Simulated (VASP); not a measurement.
# PbF₂: zone-centre modes as displacements

Fluorocronite (PbF₂), cubic, space group Fm3̄m (No. 225). The arrows show how the atoms move in two of the vibrations at the zone centre; half a period later all arrows turn round. Modes computed with LDA in VASP (12 × 12 × 12 k-points), at the computed lattice constants.

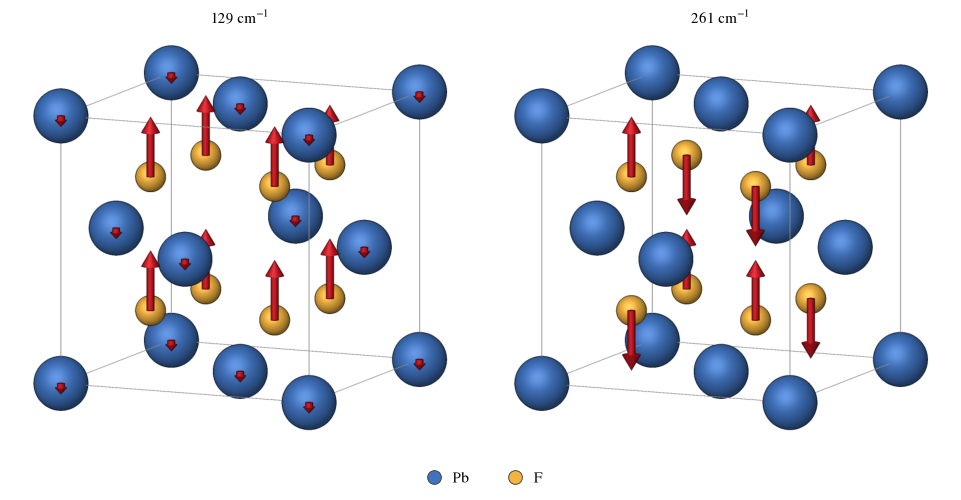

The mode at 129 cm⁻¹ is threefold, so the motion can also point elsewhere; in it F has 84 % of the kinetic energy. It absorbs infrared light. The mode at 261 cm⁻¹ is threefold, so the motion can also point elsewhere; in it the Pb atom stays at rest and the F atoms move. It absorbs no infrared light. For polar vibrations these are the transverse frequencies; the longitudinal partner, which the crystal's own electric field lifts, lies higher.

Cost of the run (VASP, DFPT phonons and dielectric response, LDA, PbF2, 3 atoms, k-mesh 12×12×12, cutoff 560 eV): 2.8 min of wall time on 4 MPI ranks of Intel Xeon 6975P-C (Granite Rapids), shared host.
